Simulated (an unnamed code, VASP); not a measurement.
# MoP: VASP beside the unnamed code

One calculation is typed for both programs; each brings its own data sets and cutoff. How far apart do they land? The cell comes out of the VASP series on this material, whose earlier steps may have relaxed, scaled or displaced it; both programs get it as it stands.

Calculated with the unnamed code; plane waves, with VASP 6.6.1 beside it; single point at PBEsol and band structure at PBEsol, spin-orbit coupling.

### 1. The structure

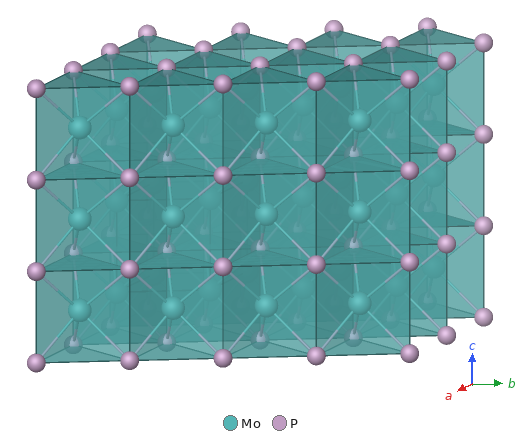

The starting structure, seen slightly off an axis (molybdenum teal, phosphorus pink). 2×3×2 cells are drawn. Some periodic images of atoms are drawn too.

### 2. The unnamed code: single point, PBEsol

The unnamed code runs on its default PAW (the set named soft_2) files.

A single point gives forces, pressure and levels at one fixed geometry, so differences don't come from the geometry; what else differs is listed under the comparison.

Input file input.yaml:

```yaml
crystal:
  lattice:
    - [3.1992169791, 0.0, 0.0]
    - [-1.5996084895, 2.7706031761, 0.0]
    - [0.0, 0.0, 3.1824199546]
  atoms:
    - { symbol: Mo, position: [0.0, 0.0, 0.0] }
    - { symbol: P, position: [0.3333333333, 0.6666666667, 0.5] }
hamiltonian:
  xc: pbesol
  pseudopotentials: { kind: paw }
kpoints:
  mp_grid: { grid: [12, 12, 10] }
scf:
  occupations: { method: tetrahedron }
output:
  forces: true
  stress: true
```

On the command line:

```
$ dft run input.yaml --threads 2 --pin off --max-ram 4608MiB --backend cpu --events-out ev --progress --plain --runs-dir out
```

Numbers of over 12 decimals in the logs are rounded to 6 here.

Output:

```text
Warning: output.forces, output.stress, relax.cell or npt_langevin: where a Kohn–Sham band that disperses or a degenerate level is filled in part under the method tetrahedron, the forces or the stress that this run publishes need not agree with its energy (scf.occupations.method in the input reference, under Limitations); prefer a smearing scheme for the forces or the stress
Engine: dft, aarch64-unknown-linux-gnu
Pseudopotentials: kind: paw
Pseudopotential: Mo, paw, valence charge 14, recommended cutoff 420 eV (normal), Mo.paw
Pseudopotential: P, paw, valence charge 5, recommended cutoff 420 eV (normal), P.paw
Functional definition: PBEsol
  exchange = pbesol_x
  correlation = pbesol_c
Crystal: 2 atoms, lattice volume = 28.208 Å³
Basis set: ecut = 420 eV, 551 PW (Γ), exchange–correlation on 48×48×48 points (8 copies of the dense FFT grid, shifted against one another)
Bands: 14, of which v1, the nominal top of the filled ones, is band 10 counted from 1 (9 counted from 0)
Symmetry: 12 space group operations
Space group: P-6m2 (ITA 187), of the structure as read, at distance tolerance 3.0e-5 Å
k-points: 114 of 1440 (time reversal used)
Non-local potential: Mo, projectors of the file, l = 0: 3, l = 1: 2, l = 2: 2, l = 3: 1
Non-local potential: P, projectors of the file, l = 0: 2, l = 1: 2, l = 2: 2
PAW form: soft (Blöchl's): semilocal exchange-correlation on the pseudo side does not see the compensation charge
PAW frozen core: Mo, regenerated for the run's functional, and the local potential with it (the file was generated under x = pbe(κ = 0.804, μ = 0.219515), c = pbe(β = 0.066725))
PAW frozen core: P, regenerated for the run's functional, and the local potential with it (the file was generated under x = pbe(κ = 0.804, μ = 0.219515), c = pbe(β = 0.066725))
PAW one-centre angular grid: Mo, 590 points (default); XC on 64 Gauss nodes
PAW one-centre angular grid: P, 110 points (default); XC on 64 Gauss nodes
Initial density: superposition of atomic densities (neutral atoms: chi_scale 0, normalization atom), corrected by the library's trained network
Initial wavefunctions: pseudopotential atomic-orbital guess
Functional: x = pbesol(κ = 0.804, μ = 0.123457), c = pbesol(β = 0.046)
SCF iter   1: F=—  HF=-5639.036611 eV  |F-HF|=—  |Δ(HF+E_count)|=         —  Δρ=7.46e-3  dr2=6.41e-3  ethr=1.77e-3  ⟨swp⟩=6.0  Hψ=9808  notcnv=0
preconditioner: auto → none  [metal: no gap  n_scr=8 (ndim 8)  ℏωp=23.2 eV  f_vac=0.000  sad-step TF]
SCF iter   2: F=—  HF=-5639.036340 eV  |F-HF|=—  |Δ(HF+E_count)|=   2.70e-4  Δρ=4.27e-3  dr2=2.17e-3  ethr=3.37e-5  ⟨swp⟩=2.0  Hψ=2930  notcnv=0  defer=12
SCF iter   3: F=—  HF=-5639.036589 eV  |F-HF|=—  |Δ(HF+E_count)|=   2.49e-4  Δρ=1.02e-3  dr2=4.73e-4  ethr=1.14e-5  ⟨swp⟩=2.0  Hψ=2673  notcnv=0  defer=25
SCF iter   4: F=—  HF=-5639.036449 eV  |F-HF|=—  |Δ(HF+E_count)|=   1.40e-4  Δρ=3.27e-4  dr2=3.47e-5  ethr=2.49e-6  ⟨swp⟩=2.2  Hψ=2676  notcnv=0  defer=25
SCF iter   5: F=—  HF=-5639.036442 eV  |F-HF|=—  |Δ(HF+E_count)|=   7.84e-6  Δρ=4.72e-5  dr2=4.32e-7  ethr=1.83e-7  ⟨swp⟩=2.5  Hψ=2710  notcnv=0  defer=25
SCF iter   6: F=-5639.036442 eV  HF=-5639.036442 eV  |F-HF|=5.38e-9  |Δ(HF+E_count)|=   6.94e-7  Δρ=9.83e-6  dr2=1.10e-8  ethr=5.26e-10  ⟨swp⟩=4.5  Hψ=5582  notcnv=0
SCF 1 converged in 6 iterations: F = -5639.036442 eV  dr2 = 1.10e-8
  greatest PAW one-centre occupation: 0.999 electrons in one spin orbital (limit 2), on the Mo atom at site 0 (counted from 0), in its partial waves of l = 0
SCF converged after 6 iterations
Stability not checked: this state was not tested for a lower state beside it, because cold or Methfessel-Paxton smearing, or corrected tetrahedra, fill the levels in a way that the test cannot read (fill_not_monotonic; see scf.lower_state_search)
Free energy (F): -5639.036442 eV
Harris-Foulkes:  -5639.036442 eV  (|F-HF|=5.38e-9)
Internal energy: -5639.036415 eV  (E = F + TS)
E sigma→0 (E₀):  -5639.036442 eV
Entropy (-TS):   -0.000027 eV (-0.014 meV/atom)
Fermi energy:    17.509518 eV
--- Per-component energies (eV) ---
  E_band       = -57.741971
  E_kinetic    = 518.373860
  E_local      = -1014.136870  (includes V_loc(G=0)·N_el)
  E_nonlocal   = 178.516100
  E_hartree    = 352.911456
  E_xc         = -246.442908
  E_vxc        = -293.172839  (∫ρ·V_xc dr)
  E_paw        = -3698.277342  (= ΣΔE_a)
  E_vpaw       = -153.144161  (= ΣTr[D̂ρ^β])
  E_aug_tail   = 0.000045  (compensation charges beyond the density's cutoff)
  E_ewald      = -1730.236151
  E_core_change = 0.255395  (= ΣΔE_core)
  E_smearing   = -0.000027  (= −TS)
  E_closure    = 0.000000  (closes the sum)
  Σ components = -5639.036442   (vs F -5639.036442, Δ=0.00e0)
--- Forces (eV/Å), atoms counted from 1 ---
  atom   1  Mo     0.00000000     0.00000000     0.00000000
  atom   2  P      0.00000000     0.00000000     0.00000000
  max |Σ_I F_I| component: 2.22e-16 eV/Å
--- Stress (GPa, compression-positive) ---
        0.595426      -0.000000       0.000000
       -0.000000       0.595426      -0.000000
        0.000000      -0.000000      -0.683094
  P = ⅓ Tr σ = 0.1693 GPa (1.693 kbar)
--- Band table (eV; the first three rows and the last of 114) ---
  k-point 0: bands = [... 6 lower, 14.1833, 14.1833, 16.7852, 17.8069, 17.8069, 21.7444, 21.7444, 23.1073]
  k-point 1: bands = [... 6 lower, 14.2601, 14.2601, 16.7191, 17.4035, 17.4035, 22.0499, 22.0499, 23.2388]
  k-point 2: bands = [... 6 lower, 14.4685, 14.4685, 16.6382, 16.6382, 16.8865, 22.1374, 22.1374, 23.5982]
  k-point 113: bands = [... 6 lower, 11.7597, 14.2517, 16.1366, 19.0919, 20.9727, 21.7878, 21.8770, 22.5798]
```

It took 2.3 s on 2 threads of Arm Neoverse V1, shared host; peak memory 0.33 GiB.

The run ends at a pressure of 0.17 GPa.

### 3. VASP: single point, PBEsol

The same cell, functional, mesh and smearing now go to VASP, with its own data sets and cutoff.

Lines of VASP's logs that name or quote its potential files are left out.

Input file INCAR:

```
SYSTEM = MoP
PREC = Accurate
ENCUT = 400
EDIFF = 1E-06
NELM = 100
ISMEAR = -5
SIGMA = 0.05
LREAL = .FALSE.
ALGO = Normal
GGA = PS
NBANDS = 21
LASPH = .TRUE.
LORBIT = 11
LWAVE = .FALSE.
LCHARG = .FALSE.
KPAR = 2
NEDOS = 2001
```

Input file POSCAR:

```
MoP
1.0
    3.1992169791      0.0000000000      0.0000000000
   -1.5996084895      2.7706031761      0.0000000000
    0.0000000000      0.0000000000      3.1824199546
Mo P
1 1
Direct
    0.0000000000      0.0000000000      0.0000000000
    0.3333333333      0.6666666667      0.5000000000
```

Input file KPOINTS:

```
Automatic mesh
0
Gamma
12 12 10
0 0 0
```

The projector-augmented-wave data sets are Mo_sv and P (PBE family, release 64).

On the command line:

```
$ mpirun -np 2 vasp_std
```

Output:

```text
[banner, memory and clock lines left out]
running    2 mpi-ranks, on    1 nodes
 distrk:  each k-point on    1 cores,    2 groups
 distr:  one band on    1 cores,    1 groups

 POSCAR found type information on POSCAR MoP
 POSCAR found :  2 types and       2 ions
|                                                                             |
|               ----> ADVICE to this user running VASP <----                  |
|                                                                             |
|     You enforced a specific xc type in the INCAR file but a different       |
|     [... a line on the potential file left out ...]
|     I HOPE YOU KNOW WHAT YOU ARE DOING!                                     |
|                                                                             |

 LDA part: xc-table for (Slater+PW92), standard interpolation
 POSCAR, INCAR and KPOINTS ok, starting setup
 FFT: planning ... GRIDC
 FFT: planning ... GRID_SOFT
 FFT: planning ... GRID
 WAVECAR not read
 entering main loop
       N       E                     dE             d eps       ncg     rms          rms(c)
DAV:   1     0.102812901108E+03    0.10281E+03   -0.81060E+03  4841   0.712E+02
DAV:   2    -0.178132287053E+02   -0.12063E+03   -0.11698E+03  5566   0.237E+02
DAV:   3    -0.200896275793E+02   -0.22764E+01   -0.22623E+01  5718   0.305E+01
DAV:   4    -0.200969703516E+02   -0.73428E-02   -0.73437E-02  5198   0.210E+00
DAV:   5    -0.200970085315E+02   -0.38180E-04   -0.38187E-04  5708   0.143E-01    0.235E+01
DAV:   6    -0.191091761738E+02    0.98783E+00   -0.22824E+00  5218   0.123E+01    0.579E+00
DAV:   7    -0.190646530716E+02    0.44523E-01   -0.12635E-01  5123   0.253E+00    0.406E+00
DAV:   8    -0.190493881897E+02    0.15265E-01   -0.23099E-02  5413   0.957E-01    0.305E-01
DAV:   9    -0.190493032795E+02    0.84910E-04   -0.65268E-04  5378   0.189E-01    0.196E-01
DAV:  10    -0.190492984683E+02    0.48112E-05   -0.13345E-04  5550   0.919E-02    0.260E-02
DAV:  11    -0.190492938417E+02    0.46266E-05   -0.99570E-06  5348   0.206E-02    0.153E-02
DAV:  12    -0.190492932184E+02    0.62329E-06   -0.28463E-07  3149   0.360E-03
   1 F= -.19049293E+02 E0= -.19049293E+02  d E =0.000000E+00
|                                                                             |
|           W    W    AA    RRRRR   N    N  II  N    N   GGGG   !!!           |
|           W    W   A  A   R    R  NN   N  II  NN   N  G    G  !!!           |
|           W    W  A    A  R    R  N N  N  II  N N  N  G       !!!           |
|           W WW W  AAAAAA  RRRRR   N  N N  II  N  N N  G  GGG   !            |
|           WW  WW  A    A  R   R   N   NN  II  N   NN  G    G                |
|           W    W  A    A  R    R  N    N  II  N    N   GGGG   !!!           |
|                                                                             |
|     Tetrahedron method does not include variations of the Fermi             |
|     occupations, so forces and stress will be inaccurate. We suggest        |
|     using a different smearing scheme ISMEAR = 1 or 2 for metals in         |
|     relaxations.                                                            |
|                                                                             |
```

From OUTCAR (step 3):

```text
ion  position               nearest neighbor table
   1  0.000  0.000  0.000-   2 2.44   2 2.44   2 2.44   2 2.44   2 2.44   2 2.44
   2  0.333  0.667  0.500-   1 2.44   1 2.44   1 2.44   1 2.44   1 2.44   1 2.44

  LATTYP: Found a hexagonal cell.
 ALAT       =     3.1992169791
 C/A-ratio  =     0.9947496451

 Subroutine GETGRP returns: Found 12 space group operations
 (whereof 12 operations were pure point group operations)

The static configuration has the point symmetry D_3h.

 Found    114 irreducible k-points:

   k-points           NKPTS =    114   k-points in BZ     NKDIM =    114   number of bands    NBANDS=     21

   dimension x,y,z NGX =    24 NGY =   24 NGZ =   24
   dimension x,y,z NGXF=    48 NGYF=   48 NGZF=   48

   ENCUT  =  400.0 eV  29.40 Ry    5.42 a.u.   5.22  5.22  5.19*2*pi/ulx,y,z

   NELECT =      19.0000    total number of electrons

 k-points in reciprocal lattice and weights: Automatic mesh
   0.00000000  0.00000000  0.00000000       0.001
   0.08333333  0.00000000  0.00000000       0.004
   0.16666667  0.00000000  0.00000000       0.004
   0.25000000  0.00000000  0.00000000       0.004
   0.33333333  0.00000000  0.00000000       0.004
   0.41666667 -0.00000000  0.00000000       0.004
   0.50000000  0.00000000  0.00000000       0.002
   0.08333333  0.08333333  0.00000000       0.004
   0.16666667  0.08333333  0.00000000       0.008
[...]
0.33333333  0.25000000  0.50000000       0.008
   0.33333333  0.33333333  0.50000000       0.001

 average (electrostatic) potential at core
       1 -69.4834       2 -77.0081

 E-fermi :  12.0883

 k-point     1 :       0.0000    0.0000    0.0000
  band No.  band energies     occupation
    ...
      5      -1.9525      2.00000
      6       7.7644      2.00000
      7       8.7561      2.00000
      8       8.7561      2.00000
      9      11.3607      2.00000
     10      12.3861     -0.16447
     11      12.3861      0.00725
     12      16.3267      0.00000
     13      16.3267      0.00000
     14      17.7003      0.00000
    ...

 k-point     2 :       0.0833    0.0000    0.0000
  band No.  band energies     occupation
    ...
      5      -1.8206      2.00000
      6       7.7151      2.00000
      7       8.6208      2.00000
      8       8.8708      2.00000
      9      10.6750      2.00000
     10      12.3316      0.02124
     11      13.1714     -0.00360
     12      15.7682      0.00000
     13      16.0667      0.00000
     14      18.1607      0.00000
    ...

 k-point     3 :       0.1667    0.0000    0.0000
  band No.  band energies     occupation
    ...
      6       7.3060      2.00000
      7       8.5710      2.00000
      8       9.1978      2.00000
      9       9.7875      2.00000
     10      12.1873      1.08015
     11      14.3261      0.00000
     12      14.7054      0.00000
     13      15.4946      0.00000
     14      19.0343      0.00000
     15      20.7922      0.00000
    ...

  Total        0.0796441      0.0796441     -0.1313356      0.0000000      0.0000000      0.0000000
  in kB        4.5236492      4.5236492     -7.4596324      0.0000000      0.0000000      0.0000000
  external PRESSURE =       0.5292220 kB  Pullay stress =       0.0000000 kB

  energy-cutoff  :      400.00
  volume of cell :       28.21
      direct lattice vectors                 reciprocal lattice vectors
     3.199216979  0.000000000  0.000000000     0.312576486  0.180466118  0.000000000
    -1.599608490  2.770603176  0.000000000     0.000000000  0.360932236  0.000000000
     0.000000000  0.000000000  3.182419955     0.000000000  0.000000000  0.314226285

 POSITION                                       TOTAL-FORCE (eV/Angst)
 -----------------------------------------------------------------------------------
      0.00000      0.00000      0.00000         0.000000     -0.000000      0.000000
     -0.00000      1.84707      1.59121         0.000000      0.000000      0.000000
 -----------------------------------------------------------------------------------
    total drift:                                0.000000     -0.000000      0.000000

  FREE ENERGIE OF THE ION-ELECTRON SYSTEM (eV)
  ---------------------------------------------------
  free  energy   TOTEN  =       -19.0492932184 eV

  energy  without entropy=      -19.0492932184  energy(sigma->0) =      -19.04929322

 total charge
# of ion       s       p       d       tot
------------------------------------------
    1        2.279   6.201   4.164  12.645
    2        1.010   1.511   0.000   2.522
--------------------------------------------------
tot          3.290   7.713   4.164  15.167

[... 3 further parts left out ...]
```

This run has no spin polarisation. Its electron count is odd, so without a moment it is a metal by construction. With tetrahedra the forces and stress of a metal are not exact derivatives of the energy.

### 4. Comparison

Known differences besides the PAW data sets themselves: the cutoff is 420 eV in the unnamed code and 400 eV in VASP; the unnamed code makes its cores anew for this functional, VASP keeps those of its PBE data sets. Total energies have different zeros and are not compared.

The two programs side by side:

| quantity | unnamed code | VASP | difference |
| --- | --- | --- | --- |
| pressure (GPa) | 0.17 | 0.05 | +0.12 |

The unnamed code's pressure holds a Pulay correction of 0.04 GPa; VASP's holds none.

### 5. The unnamed code: band structure, PBEsol, spin-orbit coupling

Levels along a path test the potential and the projectors away from the mesh points.

The cell comes out of the VASP series on this material, whose earlier steps may have relaxed, scaled or displaced it; both programs get it as it stands.

Input file input.yaml:

```yaml
crystal:
  lattice:
    - [3.1992169791, 0.0, 0.0]
    - [-1.5996084895, 2.7706031761, 0.0]
    - [0.0, 0.0, 3.1824199546]
  atoms:
    - { symbol: Mo, position: [0.0, 0.0, 0.0] }
    - { symbol: P, position: [0.3333333333, 0.6666666667, 0.5] }
hamiltonian:
  xc: pbesol
  pseudopotentials: { kind: paw_fr }
magnetization:
  noncollinear: true
  spin_orbit: true
kpoints:
  mp_grid: { grid: [7, 7, 6] }
  band_path:
    path:
      - [0.0, 0.0, 0.0]
      - [0.13333, 0.0, 0.0]
      - [0.3, 0.0, 0.0]
      - [0.46667, 0.0, 0.0]
      - [0.46667, 0.06667, 0.0]
      - [0.41111, 0.17778, 0.0]
      - [0.35556, 0.28889, 0.0]
      - [0.28889, 0.28889, 0.0]
      - [0.17778, 0.17778, 0.0]
      - [0.06667, 0.06667, 0.0]
      - [0.0, 0.0, 0.03333]
      - [0.0, 0.0, 0.2]
      - [0.0, 0.0, 0.36667]
      - [0.0, 0.0, 0.5]
      - [0.16667, 0.0, 0.5]
      - [0.3, 0.0, 0.5]
      - [0.46667, 0.0, 0.5]
      - [0.46667, 0.06667, 0.5]
      - [0.41111, 0.17778, 0.5]
      - [0.35556, 0.28889, 0.5]
      - [0.28889, 0.28889, 0.5]
      - [0.17778, 0.17778, 0.5]
      - [0.06667, 0.06667, 0.5]
      - [0.5, 0.0, 0.46667]
      - [0.5, 0.0, 0.3]
      - [0.5, 0.0, 0.13333]
      - [0.33333, 0.33333, 0.0]
      - [0.33333, 0.33333, 0.16667]
      - [0.33333, 0.33333, 0.33333]
      - [0.33333, 0.33333, 0.5]
    npoints: 1
scf:
  occupations: { method: gaussian, width: 0.05 }
  n_extra_bands: 14
output:
  forces: true
  stress: true
  eigenvalues: true
```

On the command line:

```
$ dft run input.yaml --threads 2 --pin off --max-ram 4608MiB --backend cpu --events-out ev --progress --plain --runs-dir out
```

Output:

```text
[...]
non-collinear run that drives no moment, with spin-orbit: no starting moment large enough to seed its density (crystal.atoms[].spin), no starting occupations that ask for one, no magnetisation constraint and no magnetic field, so the semilocal B_xc is pinned to zero
Crystal: 2 atoms, lattice volume = 28.208 Å³
[...]
k-point 1: bands = [... 15 lower, 14.4274, 16.7315, 16.7315, 16.8805, 16.9029, 16.9029, 16.9746, 22.1614, ... 10 higher]
  k-point 2: bands = [... 15 lower, 14.8247, 15.7966, 15.9082, 15.9082, 15.9434, 17.8340, 17.8340, 21.2429, ... 10 higher]
  k-point 31: bands = [... 15 lower, 14.1813, 15.9455, 15.9843, 19.1960, 19.1966, 20.7129, 20.8121, 20.8455, ... 10 higher]
[key lines of the parts left out:]
SCF converged after 7 iterations
Magnetization: |M| = 0.0000 μB,  M = (+0.0000, +0.0000, +0.0000) μB
Free energy (F): -5640.193847 eV
Fermi energy:    17.432569 eV
P = ⅓ Tr σ = 0.1226 GPa (1.226 kbar)
```

Run time: 7 s. Hardware: 2 threads; peak memory 0.4 GiB; 14 s of CPU time.

(Continued in part 2 of 2.)

[Lines on the potential files, build, host, timing and source positions are cut from VASP's logs without a mark.]

[Logs are printed without paths, hosts, clocks, repeated set-up lines and the standing remarks that a program may print on its own settings, such as how far it seeks lower states.]

[Hosts, paths, dates, database ids (printed as entryN), source tags and the programs' standing remarks are cut or masked in the printed files.]
